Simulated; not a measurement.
# CH₅Al₂FOS: single points with varied inputs, part 2 of 2

Gaussian basis; the settings change from run to run. The steps go on from the part before.

### 7 PBE0-DH/def2-mTZVP

Contents of in.yaml:

```yaml
crystal:
  periodic: [false, false, false]
  atoms:
    - {symbol: O, position_ang: [-1.461075, -1.264447, 1.123828]}
    - {symbol: Al, position_ang: [-0.165225, -1.974857, 0.248265]}
    - {symbol: Al, position_ang: [1.038313, -0.031997, -0.884824]}
    - {symbol: F, position_ang: [1.872170, -0.095621, -2.320399]}
    - {symbol: C, position_ang: [0.876001, 1.716002, -0.028504]}
    - {symbol: S, position_ang: [-0.818388, 1.641336, -0.770891]}
    - {symbol: H, position_ang: [-2.075766, -1.761802, 1.662893]}
    - {symbol: H, position_ang: [-0.010427, -3.558243, 0.338626]}
    - {symbol: H, position_ang: [0.814086, 1.907047, 1.039039]}
    - {symbol: H, position_ang: [1.373196, 2.545960, -0.531388]}
    - {symbol: H, position_ang: [-1.377585, 0.819621, 0.143955]}
basis:
  gaussian: {orbitals: def2-mTZVP}
hamiltonian: {xc: {name: PBE0-DH}}
```

Launch:

```bash
$ dft run in.yaml --threads 4 --pin off --events-out ev --progress --plain --max-ram 10444MiB
```

The log of the run (excerpt; [...] marks lines left out):

```text
Functional definition: PBE0-DH
  name "PBE0-DH"
  cite "Brémond & Adamo, J. Chem. Phys. 135, 024106 (2011) doi:10.1063/1.3604569"
  cite "Perdew, Burke & Ernzerhof, Phys. Rev. Lett. 77, 3865 (1996) doi:10.1103/PhysRevLett.77.3865"
[...]
1290 factors; integrals over basis functions are off by at most 1.2e-3 eV
[...]
mean field -29895.61224170 eV, -1098.6434859088 hartree, gradient 4.6e-6 eV, S^2 0.000000; 0 other end points of the search recorded, 0 dependent functions left out
18 core orbitals not correlated: weight in the atoms' cores, before any rotation towards them, 1.000 or more for the frozen orbitals, at most 0.000 for the correlated occupied ones
reference -29895.61226726 eV, -1098.6434868480 hartree; 17, 17 occupied and 108, 108 virtual orbitals, 1290 factors
second order -26.25557625 eV of doubles, -0.00000000 eV of singles
Total energy: -29898.89421429 eV, -1098.7640961769 hartree
```

It took 2 s on 4 threads of Intel Xeon Platinum 8488C, shared host; peak memory 0.37 GiB.

### 8 revPBE/def2-TZVP

This run has D3(BJ) dispersion, high accuracy.

Changes to in.yaml since step 7:

```diff
@@ -15,3 +15,5 @@
 basis:
-  gaussian: {orbitals: def2-mTZVP}
-hamiltonian: {xc: {name: PBE0-DH}}
+  gaussian: {orbitals: def2-TZVP}
+hamiltonian: {xc: {name: revPBE}, dispersion: d3bj}
+accuracy: high
+output: {forces: true}
```

Same command.

The log of the run (excerpt; [...] marks lines left out):

```text
Functional definition: revPBE
  name "revPBE"
  cite "Zhang & Yang, Phys. Rev. Lett. 80, 890 (1998) doi:10.1103/PhysRevLett.80.890"
  cite "Perdew, Burke & Ernzerhof, Phys. Rev. Lett. 77, 3865 (1996) doi:10.1103/PhysRevLett.77.3865"
[...]
4190 factors; integrals over basis functions are off by at most 3.5e-8 eV
[...]
mean field -29911.75910916 eV, -1099.2368723433 hartree, gradient 8.9e-8 eV, S^2 0.000000; 0 other end points of the search recorded, 0 dependent functions left out
[...]
reference -29911.75911508 eV, -1099.2368725606 hartree; 35, 35 occupied and 199, 199 virtual orbitals, 4190 factors
Total energy: -29912.38870724 eV, -1099.2600096457 hartree
Atom 0 at    -1.461075    -1.264447     1.123828 Å, force    -0.094877     0.529739     0.003597 eV/Å
Atom 1 at    -0.165225    -1.974857     0.248265 Å, force     0.371840    -0.149837    -0.267810 eV/Å
Atom 2 at     1.038313    -0.031997    -0.884824 Å, force    -0.176199    -0.229933     0.408600 eV/Å
Atom 3 at     1.872170    -0.095621    -2.320399 Å, force     0.351534    -0.033246    -0.607945 eV/Å
Atom 4 at     0.876001     1.716002    -0.028504 Å, force     0.175183     0.033777     0.154879 eV/Å
Atom 5 at    -0.818388     1.641336    -0.770891 Å, force    -0.307448     0.233362    -0.337261 eV/Å
Atom 6 at    -2.075766    -1.761802     1.662893 Å, force    -0.358095    -0.294733     0.316686 eV/Å
Atom 7 at    -0.010427    -3.558243     0.338626 Å, force     0.020203    -0.181873     0.009733 eV/Å
Atom 8 at     0.814086     1.907047     1.039039 Å, force    -0.004529     0.051147     0.258208 eV/Å
Atom 9 at     1.373196     2.545960    -0.531388 Å, force     0.121317     0.198265    -0.116026 eV/Å
Atom 10 at    -1.377585     0.819621     0.143955 Å, force    -0.098927    -0.156667     0.177339 eV/Å
Dipole moment:    -0.270234    -0.013193     0.535981 e Å
```

Run time: 9.5 s. Hardware: 4 threads of Intel Xeon Platinum 8488C, shared host; peak memory 1.4 GiB.

Largest force 0.703 eV/Å, dipole 2.88 D.

### 9 revPBE0/cc-pVDZ

This run has multiplicity 3, atoms shaken by 0.03 Å, D3(BJ) dispersion.

Contents of in.yaml:

```yaml
crystal:
  periodic: [false, false, false]
  atoms:
    - {symbol: O, position_ang: [-1.512085, -1.234010, 1.160649]}
    - {symbol: Al, position_ang: [-0.202582, -1.934353, 0.268661]}
    - {symbol: Al, position_ang: [1.018415, -0.065978, -0.868960]}
    - {symbol: F, position_ang: [1.881655, -0.043158, -2.317467]}
    - {symbol: C, position_ang: [0.871123, 1.741729, -0.049966]}
    - {symbol: S, position_ang: [-0.820827, 1.654097, -0.780805]}
    - {symbol: H, position_ang: [-2.108836, -1.787364, 1.662037]}
    - {symbol: H, position_ang: [-0.083751, -3.625668, 0.357779]}
    - {symbol: H, position_ang: [0.810581, 1.925660, 1.075741]}
    - {symbol: H, position_ang: [1.409093, 2.506955, -0.583884]}
    - {symbol: H, position_ang: [-1.296729, 0.788192, 0.147883]}
basis:
  gaussian: {orbitals: cc-pVDZ}
magnetization: {spin_polarized: true, initial_magnetization: 2}
hamiltonian: {xc: {name: revPBE0}, dispersion: d3bj}
```

The command is unchanged.

The log of the run (excerpt; [...] marks lines left out):

```text
Functional definition: revPBE0
  name "revPBE0"
  cite "Zhang & Yang, Phys. Rev. Lett. 80, 890 (1998) doi:10.1103/PhysRevLett.80.890"
  cite "Adamo & Barone, J. Chem. Phys. 110, 6158 (1999) doi:10.1063/1.478522"
  cite "Perdew, Burke & Ernzerhof, Phys. Rev. Lett. 77, 3865 (1996) doi:10.1103/PhysRevLett.77.3865"
[...]
1159 factors; integrals over basis functions are off by at most 1.3e-3 eV
[...]
mean field -29904.30740034 eV, -1098.9630270951 hartree, gradient 1.6e-5 eV, S^2 2.007221; 2 other end points of the search recorded, 0 dependent functions left out
reference -29904.30745011 eV, -1098.9630289239 hartree; 36, 34 occupied and 85, 87 virtual orbitals, 1159 factors
Total energy: -29904.87601284 eV, -1098.9839232189 hartree
```

Run time: 3.1 s. Hardware: 4 threads of Intel Xeon Platinum 8488C, shared host; peak memory 0.44 GiB.

⟨S²⟩ 2.007.

### 10 PBE/def2-SVP

This run has charge +1, multiplicity 2, D3(BJ) with three-body dispersion, high accuracy.

Contents of in.yaml:

```yaml
crystal:
  periodic: [false, false, false]
  atoms:
    - {symbol: O, position_ang: [-1.461075, -1.264447, 1.123828]}
    - {symbol: Al, position_ang: [-0.165225, -1.974857, 0.248265]}
    - {symbol: Al, position_ang: [1.038313, -0.031997, -0.884824]}
    - {symbol: F, position_ang: [1.872170, -0.095621, -2.320399]}
    - {symbol: C, position_ang: [0.876001, 1.716002, -0.028504]}
    - {symbol: S, position_ang: [-0.818388, 1.641336, -0.770891]}
    - {symbol: H, position_ang: [-2.075766, -1.761802, 1.662893]}
    - {symbol: H, position_ang: [-0.010427, -3.558243, 0.338626]}
    - {symbol: H, position_ang: [0.814086, 1.907047, 1.039039]}
    - {symbol: H, position_ang: [1.373196, 2.545960, -0.531388]}
    - {symbol: H, position_ang: [-1.377585, 0.819621, 0.143955]}
basis:
  gaussian: {orbitals: def2-SVP}
total_charge: 1
magnetization: {spin_polarized: true, initial_magnetization: 1}
hamiltonian: {xc: {name: PBE}, dispersion: d3bjatm}
accuracy: high
output: {forces: true}
```

The command is unchanged.

The log of the run (excerpt; [...] marks lines left out):

```text
Functional definition: PBE
  name "PBE"
  cite "Perdew, Burke & Ernzerhof, Phys. Rev. Lett. 77, 3865 (1996) doi:10.1103/PhysRevLett.77.3865"
  parent pbe
[...]
2642 factors; integrals over basis functions are off by at most 7.3e-9 eV
[...]
mean field -29876.03949045 eV, -1097.9242005672 hartree, gradient 9.5e-8 eV, S^2 0.754523; 5 other end points of the search recorded, 0 dependent functions left out
[...]
reference -29876.03949504 eV, -1097.9242007359 hartree; 35, 34 occupied and 86, 87 virtual orbitals, 2642 factors
Total energy: -29876.30722149 eV, -1097.9340395015 hartree
Atom 0 at    -1.461075    -1.264447     1.123828 Å, force     0.923148     0.598370    -0.796265 eV/Å
Atom 1 at    -0.165225    -1.974857     0.248265 Å, force    -0.341787    -0.507069     0.638766 eV/Å
Atom 2 at     1.038313    -0.031997    -0.884824 Å, force     0.686871    -0.592797    -0.651412 eV/Å
Atom 3 at     1.872170    -0.095621    -2.320399 Å, force     0.021814    -0.079230    -0.217696 eV/Å
Atom 4 at     0.876001     1.716002    -0.028504 Å, force    -1.684856     0.779755     0.353349 eV/Å
Atom 5 at    -0.818388     1.641336    -0.770891 Å, force     0.347823     0.675635    -0.524125 eV/Å
Atom 6 at    -2.075766    -1.761802     1.662893 Å, force    -0.786652    -0.294772     0.558402 eV/Å
Atom 7 at    -0.010427    -3.558243     0.338626 Å, force     0.245934    -0.135831    -0.183553 eV/Å
Atom 8 at     0.814086     1.907047     1.039039 Å, force     0.207256    -0.256600     0.769585 eV/Å
Atom 9 at     1.373196     2.545960    -0.531388 Å, force     0.706528     0.131773    -0.533130 eV/Å
Atom 10 at    -1.377585     0.819621     0.143955 Å, force    -0.326079    -0.319235     0.586079 eV/Å
Dipole moment:    -0.227109    -0.227388     0.734990 e Å
```

Wall time 7.5 s (4 threads of Intel Xeon Platinum 8488C, shared host); peak memory 0.52 GiB.

Largest force 1.890 eV/Å, ⟨S²⟩ 0.755.

### 11 The runs in one table

```tsv
level	charge	multiplicity	geometry	functions	energy (eV)	time
B3LYP/6-31G*	0	1	relaxed	112	-29915.024	1.2 s
RPA/def2-mTZVP	0	3	relaxed, point charge	143	-29862.361	11 s
PBE/x2c-TZVPPall	1	2	relaxed	289	-29950.164	11 s
BHLYP/cc-pVTZ-DK	1	2	shaken	262	-29960.977	13 s
rPW86-PBE/cc-pVTZ	0	3	shaken	262	-29948.509	30 s
PBE0-DH/def2-mTZVP	0	1	relaxed	143	-29898.894	2 s
revPBE/def2-TZVP	0	1	relaxed	234	-29912.389	9.5 s
revPBE0/cc-pVDZ	0	3	shaken	121	-29904.876	3.1 s
PBE/def2-SVP	1	2	relaxed	121	-29876.307	7.5 s
```

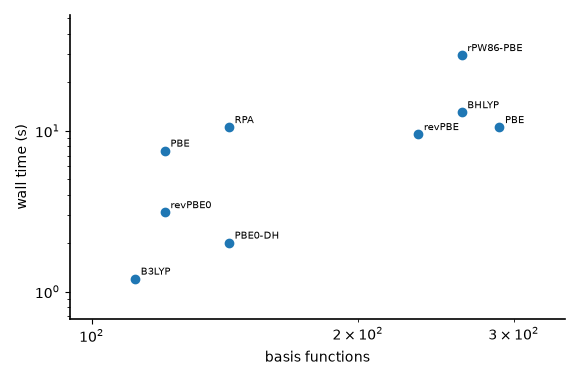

Wall time against the number of basis functions (shared host).

### 12 Summary of results

What follows sums up all 2 parts.

| quantity | value |
| --- | --- |
| runs | 9 |
| quickest | B3LYP/6-31G*, 1.2 s |
| slowest | rPW86-PBE/cc-pVTZ, 30 s |
| spread of total energies, same state and geometry | 16.1 eV |
| dipole, same state and geometry | 2.88 to 3.09 D |

What this shows: rPW86-PBE/cc-pVTZ took 25 times as long as B3LYP/6-31G*. The jobs differ in tasks and options as well as level. The totals spread over 16 eV; they can't be compared across methods or bases. At the PBE0-D4/def2-TZVP geometry and in the same state, the sound runs without point charges leave forces up to 0.77 eV/Å (B3LYP/6-31G*).
